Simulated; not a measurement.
# BGeHO (triplet): correlated methods under varied settings at a displaced geometry (v1)

Aim: run BGeHO (triplet) at one geometry under a spread of methods and options, and see what each costs and gives.

Computed with an electronic-structure code, Gaussian basis. Level: the settings change from run to run.

18 further runs of the same task are left out: 7 that didn't finish, 11 set aside as unsound or not needed.

## (1) The system

The geometry is a PBE0/def2-TZVP stationary point (not a proven minimum) with its atoms shifted at random (size 0.040 Å). No spin-orbit coupling is included. The filled d shell of Ge may be among the frozen orbitals whatever the setting's name suggests; the logs give the count.

4 atoms, charge 0, spin multiplicity 3.

Atoms are counted from 1 here; the program's logs count them from 0.

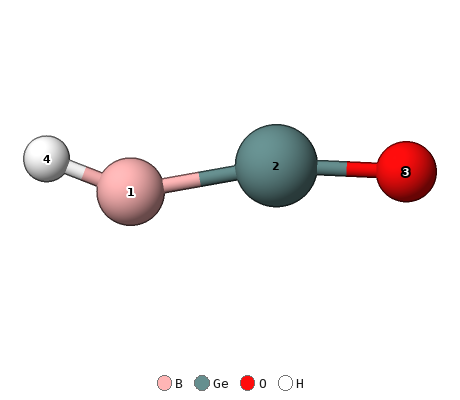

The structure; boron pink, germanium teal, oxygen red, hydrogen white; atoms are numbered from 1 in the order of the file.

## (2) NEVPT2(18,10)/STO-3G

Contents of in.yaml:

```yaml
crystal:
  periodic: [false, false, false]
  atoms:
    - {symbol: B, position_ang: [0.002337, -0.222420, 1.083143]}
    - {symbol: Ge, position_ang: [0.001504, 0.058348, -0.785791]}
    - {symbol: O, position_ang: [0.049468, -0.060616, -2.439534]}
    - {symbol: H, position_ang: [-0.053309, 0.224688, 2.142182]}
basis:
  gaussian: {orbitals: STO-3G, fitting: {mean_field: def2-universal-jkfit}}
magnetization: {spin_polarized: false, initial_magnetization: 2}
correlation: {method: sc_nevpt2, electrons: valence, active_space: {window: {electrons: 18, orbitals: 10}, states: [{multiplicity: 3, weights: [1, 0.5, 0.5]}]}}
accuracy: high
scf: {lower_state_search: off}
```

The run is started by

```sh
$ dft run in.yaml --threads 1 --pin off --events-out ev --progress --plain --max-ram 2393MiB
```

What it wrote:

```text
Functional definition: HF
  name "HF"
  cite "Fock, Z. Phys. 61, 126 (1930) doi:10.1007/BF01340294"
  parent pbe
  exchange = exact_x
  correlation = 0
these checks for a lower state are left out or cut short: stability, starts, cluster_reference, orbital_swaps, neighbouring_geometries, increment
436 factors; integrals over basis functions are off by at most 1.6e-2 eV
mean field evaluation 1: about -58506.7223 eV, gradient 3.4e1 eV
mean field evaluation 2: about -58458.6148 eV, gradient 1.1e2 eV
mean field evaluation 4: about -58513.6676 eV, gradient 3.3e0 eV
mean field evaluation 8: about -58513.8374 eV, gradient 1.8e-1 eV
mean field -58513.84248619 eV, -2150.3440492604 hartree, gradient 1.4e-8 eV, S^2 2.000000; 0 other end points of the search recorded, 0 dependent functions left out
reference -58513.84248619 eV, -2150.3440492604 hartree; 24, 22 occupied and 5, 7 virtual orbitals, 436 factors
state -58514.33921407 eV, -2150.3623036736 hartree
state -58512.56599460 eV, -2150.2971390597 hartree
state -58512.47136400 eV, -2150.2936614494 hartree
state -58514.33921407 eV, -2150.3623036736 hartree; corrected -58517.36665945 eV, -2150.4735602391 hartree
state -58512.56599460 eV, -2150.2971390597 hartree; corrected -58515.01425003 eV, -2150.3871107874 hartree
state -58512.47136400 eV, -2150.2936614494 hartree; corrected -58514.92617588 eV, -2150.3838741220 hartree
WARN: 5 active orbitals are nearly empty or full. The corrections depend on them more than the energy does, and are more stable in an active space without them
Total energy: -58516.16843620 eV, -2150.4295263469 hartree
Checks for a lower state left out: stability, starts, cluster_reference, orbital_swaps, neighbouring_geometries, increment
```

It took 1.7 s on 1 thread of Arm Neoverse V1, shared host.

From the report: 100 determinants; active occupations (of the averaged states) 2.00, 2.00, 2.00, 2.00, 2.00, 2.00, 1.80, 1.57, 1.44, 1.18. The report marks this result as in doubt.

## (3) MP2 on UHF/6-31G

Contents of in.yaml:

```yaml
crystal:
  periodic: [false, false, false]
  atoms:
    - {symbol: B, position_ang: [0.002337, -0.222420, 1.083143]}
    - {symbol: Ge, position_ang: [0.001504, 0.058348, -0.785791]}
    - {symbol: O, position_ang: [0.049468, -0.060616, -2.439534]}
    - {symbol: H, position_ang: [-0.053309, 0.224688, 2.142182]}
basis:
  gaussian: {orbitals: 6-31G}
magnetization: {spin_polarized: true, initial_magnetization: 2}
correlation: {method: mp2, electrons: outside_noble_gas}
output: {forces: true}
```

Same command.

What it wrote:

```text
Functional definition: HF
  name "HF"
  cite "Fock, Z. Phys. 61, 126 (1930) doi:10.1007/BF01340294"
  parent pbe
  exchange = exact_x
  correlation = 0
486 factors; integrals over basis functions are off by at most 2.4e-4 eV
mean field evaluation 1: about -59177.9673 eV, gradient 3.3e1 eV
mean field evaluation 2: about -59178.0285 eV, gradient 3.3e1 eV
mean field evaluation 4: about -59183.9139 eV, gradient 3.2e0 eV
mean field evaluation 8: about -59184.1248 eV, gradient 2.8e-1 eV
mean field evaluation 16: about -59179.4574 eV, gradient 2.0e1 eV
mean field evaluation 32: about -59184.0320 eV, gradient 7.4e-1 eV
mean field evaluation 64: about -59183.9933 eV, gradient 1.4e0 eV
mean field evaluation 96: about -59182.0081 eV, gradient 8.7e-1 eV
mean field evaluation 128: about -59184.1156 eV, gradient 4.3e-1 eV
mean field -59184.12869603 eV, -2174.9766131359 hartree, gradient 8.7e-6 eV, S^2 2.051518; 10 other end points of the search recorded, 0 dependent functions left out
16 core orbitals not correlated: weight in the atoms' cores, before any rotation towards them, 0.979 or more for the frozen orbitals, at most 0.017 for the correlated occupied ones
reference -59184.12869603 eV, -2174.9766131359 hartree; 8, 6 occupied and 25, 27 virtual orbitals, 486 factors
second order -6.59430142 eV of doubles, -0.00000000 eV of singles
the calculation of the forces begins
Total energy: -59190.72299745 eV, -2175.2189492434 hartree
Atom 0 at     0.002337    -0.222420     1.083143 Å, force     0.075080    -0.741977    -0.295952 eV/Å
Atom 1 at     0.001504     0.058348    -0.785791 Å, force    -0.029189     0.323534     0.113066 eV/Å
Atom 2 at     0.049468    -0.060616    -2.439534 Å, force     0.016430    -0.095807    -0.574585 eV/Å
Atom 3 at    -0.053309     0.224688     2.142182 Å, force    -0.062321     0.514250     0.757470 eV/Å
Dipole moment:    -0.022126     0.108571     0.421925 e Å
```

Wall time 3.8 s (1 thread of Arm Neoverse V1, shared host).

From the report: ⟨S²⟩ of the determinant 2.052 (pure triplet: 2.00).

## (4) MP2 on ROHF/cc-pVDZ

in.yaml: that of step 3 with these lines changed.

```diff
@@ -8,5 +8,5 @@
 basis:
-  gaussian: {orbitals: 6-31G}
-magnetization: {spin_polarized: true, initial_magnetization: 2}
+  gaussian: {orbitals: cc-pVDZ}
+magnetization: {spin_polarized: false, initial_magnetization: 2}
 correlation: {method: mp2, electrons: outside_noble_gas}
-output: {forces: true}
+scf: {lower_state_search: full}
```

Launched as before.

What it wrote:

```text
Functional definition: HF
  name "HF"
  cite "Fock, Z. Phys. 61, 126 (1930) doi:10.1007/BF01340294"
  parent pbe
  exchange = exact_x
  correlation = 0
632 factors; integrals over basis functions are off by at most 1.2e-3 eV
mean field evaluation 1: about -59188.0965 eV, gradient 4.5e1 eV
mean field evaluation 2: about -59188.1268 eV, gradient 4.5e1 eV
mean field evaluation 4: about -59192.6518 eV, gradient 1.6e1 eV
mean field evaluation 8: about -59193.6218 eV, gradient 1.3e0 eV
mean field evaluation 16: about -59193.6484 eV, gradient 1.5e-6 eV
mean field evaluation 32: about -59190.6482 eV, gradient 1.5e1 eV
mean field evaluation 64: about -59192.3623 eV, gradient 1.2e0 eV
mean field evaluation 96: about -59133.5500 eV, gradient 1.7e2 eV
mean field evaluation 128: about -59193.6477 eV, gradient 2.3e-1 eV
mean field evaluation 160: about -59192.6545 eV, gradient 8.0e0 eV
mean field evaluation 192: about -59193.6484 eV, gradient 1.5e-6 eV
mean field -59193.64838665 eV, -2175.3264553136 hartree, gradient 1.7e-6 eV, S^2 2.000000; 10 other end points of the search recorded, 0 dependent functions left out
mean field evaluation 224: about -59193.8093 eV, gradient 4.7e-3 eV
mean field evaluation 256: about -59188.3603 eV, gradient 1.3e1 eV
16 core orbitals not correlated: weight in the atoms' cores, before any rotation towards them, 0.991 or more for the frozen orbitals, at most 0.008 for the correlated occupied ones
reference -59193.64838665 eV, -2175.3264553136 hartree; 8, 6 occupied and 36, 38 virtual orbitals, 632 factors
second order -9.37082795 eV of doubles, -0.07065103 eV of singles
Total energy: -59203.08986563 eV, -2175.6734232664 hartree
```

It took 7.5 s on 1 thread of Arm Neoverse V1, shared host.

## (5) HF/STO-3G

in.yaml: that of step 4 with these lines changed.

```diff
@@ -8,5 +8,5 @@
 basis:
-  gaussian: {orbitals: cc-pVDZ}
+  gaussian: {orbitals: STO-3G}
 magnetization: {spin_polarized: false, initial_magnetization: 2}
-correlation: {method: mp2, electrons: outside_noble_gas}
-scf: {lower_state_search: full}
+hamiltonian: {xc: hf}
+output: {forces: true, orbitals: {seedname: orbitals}}
```

Same command.

What it wrote:

```text
Functional definition: HF
  name "HF"
  cite "Fock, Z. Phys. 61, 126 (1930) doi:10.1007/BF01340294"
  parent pbe
  exchange = exact_x
  correlation = 0
325 factors; integrals over basis functions are off by at most 3.5e-5 eV
mean field evaluation 1: about -58506.6705 eV, gradient 3.4e1 eV
mean field evaluation 2: about -58506.7071 eV, gradient 3.4e1 eV
mean field evaluation 4: about -58513.4155 eV, gradient 4.7e0 eV
mean field evaluation 8: about -58513.8178 eV, gradient 3.7e-1 eV
mean field evaluation 16: about -58513.8234 eV, gradient 2.2e-5 eV
mean field evaluation 32: about -58503.4341 eV, gradient 7.3e0 eV
mean field evaluation 64: about -58513.7804 eV, gradient 2.9e-2 eV
mean field evaluation 96: about -58509.1361 eV, gradient 2.3e0 eV
mean field evaluation 128: about -58511.5664 eV, gradient 6.5e0 eV
mean field evaluation 160: about -58511.6299 eV, gradient 1.1e0 eV
mean field evaluation 192: about -58507.7264 eV, gradient 3.5e0 eV
mean field evaluation 224: about -58513.9686 eV, gradient 1.3e-1 eV
mean field evaluation 256: about -58513.8656 eV, gradient 2.6e0 eV
mean field evaluation 288: about -58500.5596 eV, gradient 1.6e1 eV
mean field evaluation 320: about -58513.7793 eV, gradient 1.4e-1 eV
mean field -58514.00348378 eV, -2150.3499658127 hartree, gradient 1.7e-7 eV, S^2 2.000000; 4 other end points of the search recorded, 0 dependent functions left out
the calculation of the forces begins
reference -58514.00348378 eV, -2150.3499658127 hartree; 24, 22 occupied and 5, 7 virtual orbitals, 325 factors
Total energy: -58514.00348378 eV, -2150.3499658127 hartree
Atom 0 at     0.002337    -0.222420     1.083143 Å, force     0.054633     0.156575    -5.306516 eV/Å
Atom 1 at     0.001504     0.058348    -0.785791 Å, force    -0.097790    -0.570936     3.929146 eV/Å
Atom 2 at     0.049468    -0.060616    -2.439534 Å, force     0.032642     0.049713     1.545355 eV/Å
Atom 3 at    -0.053309     0.224688     2.142182 Å, force     0.010515     0.364649    -0.167985 eV/Å
Dipole moment:     0.013936     0.030340     0.077381 e Å
```

Wall time 1.4 s (1 thread of Arm Neoverse V1, shared host).

## (6) CCSD(T) on ROHF/cc-pVDZ

in.yaml: that of step 5 with these lines changed.

```diff
@@ -8,5 +8,6 @@
 basis:
-  gaussian: {orbitals: STO-3G}
+  gaussian: {orbitals: cc-pVDZ}
 magnetization: {spin_polarized: false, initial_magnetization: 2}
-hamiltonian: {xc: hf}
-output: {forces: true, orbitals: {seedname: orbitals}}
+hamiltonian: {pseudopotentials: {relativity: scalar}}
+correlation: {method: ccsd_t, electrons: outside_noble_gas}
+output: {forces: true}
```

The command is unchanged.

What it wrote:

```text
Functional definition: HF
  name "HF"
  cite "Fock, Z. Phys. 61, 126 (1930) doi:10.1007/BF01340294"
  parent pbe
  exchange = exact_x
  correlation = 0
632 factors; integrals over basis functions are off by at most 1.2e-3 eV
mean field evaluation 1: about -59655.3293 eV, gradient 4.5e1 eV
mean field evaluation 2: about -59655.3583 eV, gradient 4.5e1 eV
mean field evaluation 4: about -59659.8872 eV, gradient 1.6e1 eV
mean field evaluation 8: about -59660.8657 eV, gradient 1.4e0 eV
mean field evaluation 16: about -59660.8931 eV, gradient 1.6e-6 eV
mean field evaluation 32: about -59658.6826 eV, gradient 9.9e-1 eV
mean field evaluation 64: about -59656.8152 eV, gradient 1.7e1 eV
mean field evaluation 96: about -59651.8987 eV, gradient 3.0e1 eV
mean field evaluation 128: about -59653.9581 eV, gradient 1.5e1 eV
mean field evaluation 160: about -59656.1070 eV, gradient 7.7e0 eV
mean field evaluation 192: about -59657.9373 eV, gradient 1.1e0 eV
mean field evaluation 224: about -59654.5859 eV, gradient 8.1e0 eV
mean field evaluation 256: about -59651.9467 eV, gradient 1.7e1 eV
mean field evaluation 288: about -59656.4807 eV, gradient 1.6e0 eV
mean field evaluation 320: about -59656.3373 eV, gradient 2.2e1 eV
mean field evaluation 352: about -59656.4295 eV, gradient 2.8e0 eV
mean field evaluation 384: about -59655.3503 eV, gradient 3.4e0 eV
mean field evaluation 416: about -59652.5381 eV, gradient 1.3e1 eV
mean field evaluation 448: about -59652.8297 eV, gradient 3.6e0 eV
mean field evaluation 480: about -59655.8572 eV, gradient 5.7e0 eV
mean field -59660.89314105 eV, -2192.4973833277 hartree, gradient 1.8e-6 eV, S^2 2.000000; 6 other end points of the search recorded, 0 dependent functions left out
mean field evaluation 512: about -59658.4981 eV, gradient 2.7e0 eV
mean field evaluation 544: about -59658.0059 eV, gradient 5.3e0 eV
determinant -59660.89314105 eV, -2192.4973833277 hartree, with singles and doubles -59670.69118186 eV, -2192.8574546863 hartree
determinant -59657.96428857 eV, -2192.3897499845 hartree, with singles and doubles -59667.70471458 eV, -2192.7477040378 hartree
16 core orbitals not correlated: weight in the atoms' cores, before any rotation towards them, 0.990 or more for the frozen orbitals, at most 0.009 for the correlated occupied ones
reference -59660.89314105 eV, -2192.4973833277 hartree; 8, 6 occupied and 36, 38 virtual orbitals, 632 factors
second order -9.38583700 eV of doubles, -0.07078916 eV of singles
cycle   1  -9.79993034 eV  change   -1.9e-3 eV  update   5.1e-3
cycle   2  -9.80000173 eV  change   -7.1e-5 eV  update   4.2e-3
cycle   3  -9.80028966 eV  change   -2.9e-4 eV  update   2.8e-3
cycle   4  -9.80373173 eV  change   -3.4e-3 eV  update   6.8e-4
cycle   5  -9.80500772 eV  change   -1.3e-3 eV  update   2.7e-4
cycle   6  -9.80482493 eV  change    1.8e-4 eV  update   1.1e-4
cycle   7  -9.80484518 eV  change   -2.0e-5 eV  update   6.4e-5
cycle   8  -9.80481632 eV  change    2.9e-5 eV  update   2.6e-5
cycle   9  -9.80480943 eV  change    6.9e-6 eV  update   1.5e-5
cycle  10  -9.80480253 eV  change    6.9e-6 eV  update   6.0e-6
cycle  11  -9.80480720 eV  change   -4.7e-6 eV  update   3.8e-6
cycle  12  -9.80480607 eV  change    1.1e-6 eV  update   2.1e-6
cycle  13  -9.80480579 eV  change    2.8e-7 eV  update   9.5e-7
perturbative correction -0.47576224 eV, -0.0174839397 hartree
the calculation of the forces begins
Total energy: -59671.17370908 eV, -2192.8751872344 hartree
Relativity: scalar
Atom 0 at     0.002337    -0.222420     1.083143 Å, force     0.071793    -0.625367    -0.866442 eV/Å
Atom 1 at     0.001504     0.058348    -0.785791 Å, force     0.008737     0.129308    -0.595139 eV/Å
Atom 2 at     0.049468    -0.060616    -2.439534 Å, force    -0.011746    -0.024226     0.321458 eV/Å
Atom 3 at    -0.053309     0.224688     2.142182 Å, force    -0.068784     0.520285     1.140123 eV/Å
Dipole moment:    -0.018699     0.089322     0.387988 e Å
```

It took 18 s on 1 thread of Arm Neoverse V1, shared host.

From the report: correlation -10.2806 eV; T1 0.043; largest double amplitude 0.07.

## (7) BCCD on UHF/cc-pVDZ

in.yaml: that of step 6 with these lines changed.

```diff
@@ -9,5 +9,4 @@
   gaussian: {orbitals: cc-pVDZ}
-magnetization: {spin_polarized: false, initial_magnetization: 2}
-hamiltonian: {pseudopotentials: {relativity: scalar}}
-correlation: {method: ccsd_t, electrons: outside_noble_gas}
+magnetization: {spin_polarized: true, initial_magnetization: 2}
+correlation: {method: bccd, electrons: outside_noble_gas, diis_vectors: 4}
 output: {forces: true}
```

The command is unchanged.

What it wrote:

```text
Functional definition: HF
  name "HF"
  cite "Fock, Z. Phys. 61, 126 (1930) doi:10.1007/BF01340294"
  parent pbe
  exchange = exact_x
  correlation = 0
632 factors; integrals over basis functions are off by at most 1.2e-3 eV
mean field evaluation 1: about -59188.4123 eV, gradient 3.2e1 eV
mean field evaluation 2: about -59188.4463 eV, gradient 3.2e1 eV
mean field evaluation 4: about -59193.6265 eV, gradient 3.3e0 eV
mean field evaluation 8: about -59193.8063 eV, gradient 2.4e-1 eV
mean field evaluation 16: about -59193.8093 eV, gradient 3.7e-6 eV
mean field evaluation 32: about -59193.1632 eV, gradient 4.9e0 eV
mean field evaluation 64: about -59187.4644 eV, gradient 1.5e1 eV
mean field evaluation 96: about -59185.3511 eV, gradient 2.2e1 eV
mean field evaluation 128: about -59191.3864 eV, gradient 4.5e-1 eV
mean field evaluation 160: about -59192.2115 eV, gradient 3.9e0 eV
mean field evaluation 192: about -59190.2212 eV, gradient 4.3e-3 eV
mean field evaluation 224: about -59189.5363 eV, gradient 9.3e-3 eV
mean field evaluation 256: about -59189.4851 eV, gradient 7.8e-3 eV
mean field evaluation 288: about -59190.0156 eV, gradient 3.8e-2 eV
mean field evaluation 320: about -59189.6664 eV, gradient 1.2e0 eV
mean field evaluation 352: about -59190.8176 eV, gradient 1.1e0 eV
mean field evaluation 384: about -59188.9874 eV, gradient 2.7e-1 eV
mean field evaluation 416: about -59187.5847 eV, gradient 1.7e1 eV
mean field evaluation 448: about -59191.5887 eV, gradient 1.6e-2 eV
mean field -59193.80927112 eV, -2175.3323677087 hartree, gradient 3.7e-6 eV, S^2 2.043941; 10 other end points of the search recorded, 0 dependent functions left out
determinant -59193.80927112 eV, -2175.3323677087 hartree, with singles and doubles -59203.44516121 eV, -2175.6864801382 hartree
determinant -59191.63067381 eV, -2175.2523057341 hartree, with singles and doubles -59200.34924466 eV, -2175.5727073035 hartree
determinant -59191.40681411 eV, -2175.2440790419 hartree, with singles and doubles -59200.13504878 eV, -2175.5648357498 hartree
determinant -59191.07714306 eV, -2175.2319638545 hartree, with singles and doubles -59200.29529546 eV, -2175.5707247069 hartree
determinant -59190.87568039 eV, -2175.2245602378 hartree, with singles and doubles -59200.43571329 eV, -2175.5758849670 hartree
16 core orbitals not correlated: weight in the atoms' cores, before any rotation towards them, 0.989 or more for the frozen orbitals, at most 0.010 for the correlated occupied ones
reference -59193.80927112 eV, -2175.3323677087 hartree; 8, 6 occupied and 36, 38 virtual orbitals, 632 factors
second order -9.25775265 eV of doubles, -0.00000000 eV of singles
cycle   1  -9.50053806 eV  change    1.4e-1 eV  update   4.2e-2
cycle   2  -9.54411494 eV  change   -4.4e-2 eV  update   2.1e-2
cycle   3  -9.55794412 eV  change   -1.4e-2 eV  update   5.5e-3
cycle   4  -9.54961335 eV  change    8.3e-3 eV  update   2.0e-3
cycle   5  -9.54943376 eV  change    1.8e-4 eV  update   9.9e-4
cycle   6  -9.55022729 eV  change   -7.9e-4 eV  update   6.2e-4
cycle   7  -9.54944034 eV  change    7.9e-4 eV  update   4.0e-4
cycle   8  -9.54940878 eV  change    3.2e-5 eV  update   1.7e-4
cycle   9  -9.54948145 eV  change   -7.3e-5 eV  update   8.6e-5
cycle  10  -9.54940988 eV  change    7.2e-5 eV  update   5.4e-5
cycle  11  -9.54945546 eV  change   -4.6e-5 eV  update   3.6e-5
cycle  12  -9.54943463 eV  change    2.1e-5 eV  update   1.7e-5
cycle  13  -9.54945118 eV  change   -1.7e-5 eV  update   1.1e-5
cycle  14  -9.54945144 eV  change   -2.6e-7 eV  update   5.1e-6
cycle  15  -9.54944934 eV  change    2.1e-6 eV  update   3.1e-6
cycle  16  -9.54944896 eV  change    3.9e-7 eV  update   1.9e-6
cycle  17  -9.54944822 eV  change    7.3e-7 eV  update   7.9e-7
the calculation of the forces begins
Total energy: -59203.35871934 eV, -2175.6833034581 hartree
Atom 0 at     0.002337    -0.222420     1.083143 Å, force     0.065167    -0.556163    -0.880338 eV/Å
Atom 1 at     0.001504     0.058348    -0.785791 Å, force     0.031279     0.041447    -1.175970 eV/Å
Atom 2 at     0.049468    -0.060616    -2.439534 Å, force    -0.031531     0.032425     0.946841 eV/Å
Atom 3 at    -0.053309     0.224688     2.142182 Å, force    -0.064915     0.482291     1.109468 eV/Å
Dipole moment:    -0.021318     0.098007     0.460649 e Å
```

Wall time 24 s (1 thread of Arm Neoverse V1, shared host); peak memory 0.26 GiB.

From the report: ⟨S²⟩ of the determinant 2.044 (pure triplet: 2.00); correlation -9.5494 eV; largest double amplitude 0.06.

## (8) All runs side by side

 † marks a result that the program doubts.

```csv
level,correlated,functions,energy (eV),time
"NEVPT2(18,10)/STO-3G (mean of several states) †",valence,29,-58516.1684,1.7 s
MP2 on UHF/6-31G,outside noble gas,49,-59190.7230,3.8 s
MP2 on ROHF/cc-pVDZ,outside noble gas,60,-59203.0899,7.5 s
HF/STO-3G,,29,-58514.0035,1.4 s
CCSD(T) on ROHF/cc-pVDZ (relativity set),outside noble gas,60,-59671.1737,18 s
BCCD on UHF/cc-pVDZ,outside noble gas,60,-59203.3587,24 s
```

## (9) Outcome

```
quantity                      value
    runs                          6
quickest           HF/STO-3G, 1.4 s
 slowest  BCCD on UHF/cc-pVDZ, 24 s
```

Total energies in different bases, with other cores or another treatment of relativity can't be set against each other. BCCD on UHF/cc-pVDZ took 17 times as long as HF/STO-3G; the jobs differ in more than the method.
